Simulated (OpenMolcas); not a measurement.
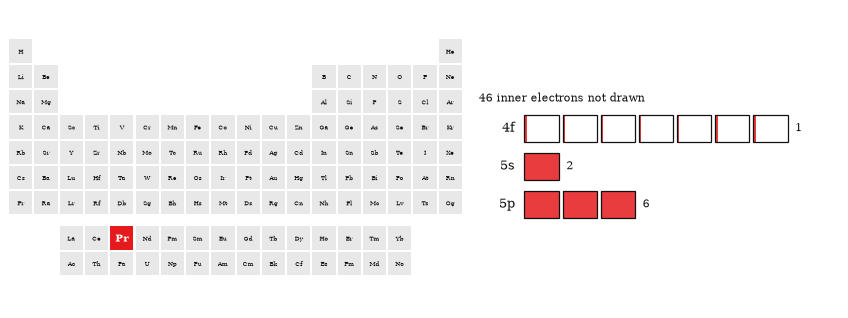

Left, the place of praseodymium in the periodic table; right, the outer shells of the leading configuration of the lowest level: a box for each of the 2l + 1 orbitals, shaded by the share of the shell that is filled, with the electron count at the right.

## Multiconfigurational calculation for Pr⁴⁺

- system: Pr⁴⁺, among 6 point charges of −1 e at 2.31 Å, trigonal antiprism (D3d), axial distortion 0.97, whose field is part of the energies.
- method: state-averaged SS-CASPT2, IPEA shift 0.25, imaginary shift 0.1 hartree, closed shells 5s 5p correlated, active space 1 electron in the shell 4f, basis ANO-RCC-VTZP, DKH2 scalar Hamiltonian, spin-orbit coupling by RASSI with atomic mean-field integrals (OpenMolcas)

## Input
```
&GATEWAY
Coord
1

Pr 0.0 0.0 0.0
Basis=ANO-RCC-VTZP
Group=XYZ
NoMove
AngMom=0.0 0.0 0.0
AMFI
XField
3 Angstrom 0
0.000000 1.847115 1.387179 -1.000000
1.599649 -0.923558 1.387179 -1.000000
1.599649 0.923558 -1.387179 -1.000000
&SEWARD
&RASSCF
FileOrb=start.orb
Symmetry=2
Spin=2
nActEl=1 0 0
Inactive=15 12
Ras2=0 7
CIRoot=7 7 1
SDav=7
CIMx=300
Iter=120 100
PrWF=0.3
OrbListing=Nothing
MaxOrb=0
>>> COPY $Project.JobIph JOB001
&RASSI
NrOfJobIphs=1 7
1 2 3 4 5 6 7
IphNames
JOB001
EJob
SpinOrbit
DIPRint=1.0
SOCoupling=1000.0
Subsets=2
Property=9
'ANGMOM' 1 'ANGMOM' 2 'ANGMOM' 3 'MLTPL  1' 1 'MLTPL  1' 2 'MLTPL  1' 3
'AMFI' 1 'AMFI' 2 'AMFI' 3
SOProperty=3
'ANGMOM' 1 'ANGMOM' 2 'ANGMOM' 3
>>> COPY JOB001 $Project.JobIph
&CASPT2
Multistate=7 1 2 3 4 5 6 7
NoMult
Frozen=14 9
IPEA=0.25
Imaginary=0.1
MaxIter=60
WThr=0.0 0.3 0.05
PrWF=0.5
NoMix
```

The file start.orb holds starting orbitals from an earlier step. A driver script formed the levels outside the program, from RASSI's spin-orbit matrix and the CASPT2 energies (for multi-state variants, the effective Hamiltonian), averaged over the components of each term or state. The log and the time are those of the CASPT2 step.

Hardware: 1 thread of Arm Neoverse V1, 24 GiB of memory available, shared host.

Launched with:
```bash
OMP_NUM_THREADS=1 MOLCAS_MEM=2252 MOLCAS_PROJECT=a pymolcas a.inp > a.log  # once for each step of the input, in one work folder
```

## Output (extracts)
```
--- CASPT2 ---
Orbital specifications:
      -----------------------

      Symmetry species                           1   2
                                                ag  au
      Frozen orbitals                           14   9
      Inactive orbitals                          1   3
      Active orbitals                            0   7
      Secondary orbitals                        36  34
      Deleted orbitals                           0   0
      Number of basis functions                 51  53
Type of calculation                        SS-CASPT2
      Fock operator                              state-specific
      IPEA shift                                 0.25
      Real shift                                 0.00
      Imaginary shift                            0.10
      The input orbitals will be transformed to quasi-canonical
Reference energy:       -9232.6141360952
      E2 (Non-variational):      -0.2091690915
      Shift correction:          -0.0001441689
      E2 (Variational):          -0.2093132605
      Total energy:           -9232.8234493557
      Residual norm:              0.0000006336
      Reference weight:           0.95089
      Contributions to the CASPT2 correlation energy
      Active & Virtual Only:          0.0000000000
      One Inactive Excited:          -0.0309574949
      Two Inactive Excited:          -0.1782115967
Reference energy:       -9232.6134485914
      E2 (Non-variational):      -0.2088883622
      Shift correction:          -0.0001434145
      E2 (Variational):          -0.2090317767
      Total energy:           -9232.8224803681
      Residual norm:              0.0000006522
      Reference weight:           0.95103
      Contributions to the CASPT2 correlation energy
      Active & Virtual Only:          0.0000000002
      One Inactive Excited:          -0.0307088655
      Two Inactive Excited:          -0.1781794969
::    CASPT2 Root  1     Total energy:  -9232.82344936
::    CASPT2 Root  2     Total energy:  -9232.82248037
::    CASPT2 Root  3     Total energy:  -9232.82233057
::    CASPT2 Root  4     Total energy:  -9232.82234077
::    CASPT2 Root  5     Total energy:  -9232.82088419
::    CASPT2 Root  6     Total energy:  -9232.82103404
::    CASPT2 Root  7     Total energy:  -9232.82100878
```

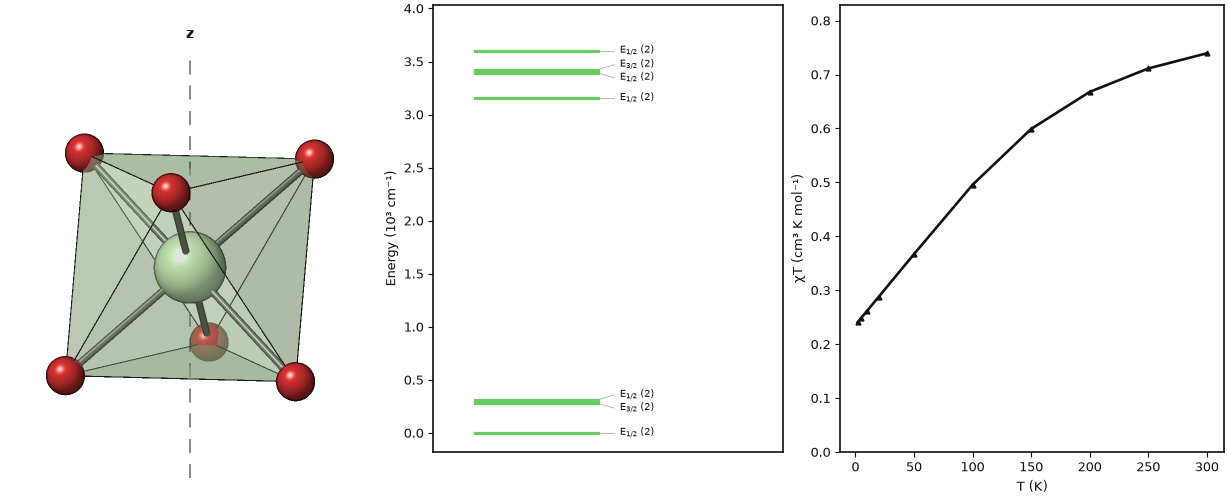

Pr⁴⁺ (4f) among 6 point charges of −1 e at 2.31 Å, arranged as: trigonal antiprism (D3d), axial distortion 0.97, with its levels and susceptibility. Labels give the representation in O, Td, D4 or D3 as the site allows (double group for half-integer spin) where it could be assigned and, in brackets, the degeneracy; spin-free states, where drawn, share the zero of the spin-orbit levels. Powder susceptibility by Van Vleck's formula. The ground level is E₁/₂, a Kramers doublet, 100 % from states of spin multiplicity 2, effective J = 2.50, with |mJ| = 5/2 the largest share (66 %). Its principal g values are 0.82, 0.82 and 2.49, easy-axis. The next level lies at 279 cm⁻¹ (E₃/₂). The lowest J multiplet spreads over 313 cm⁻¹. χT is 0.241 cm³ K mol⁻¹ at 2 K and 0.739 at 300 K, an effective moment of 2.43 μB.

## Key numbers

| quantity | value |
| --- | --- |
| outcome | converged |
| energy of the lowest spin-free term | −9232.82345 hartree |
| energy of the lowest spin-orbit level | −9232.83115 hartree |
| CASPT2 correlation energy | −0.2093 hartree |
| largest spread among components of a term | 5.5 cm⁻¹ |
| lowest reference weight | 0.951 |
| wall time | 3.2 s |

## Remarks

Caveats: point charges have no covalency.
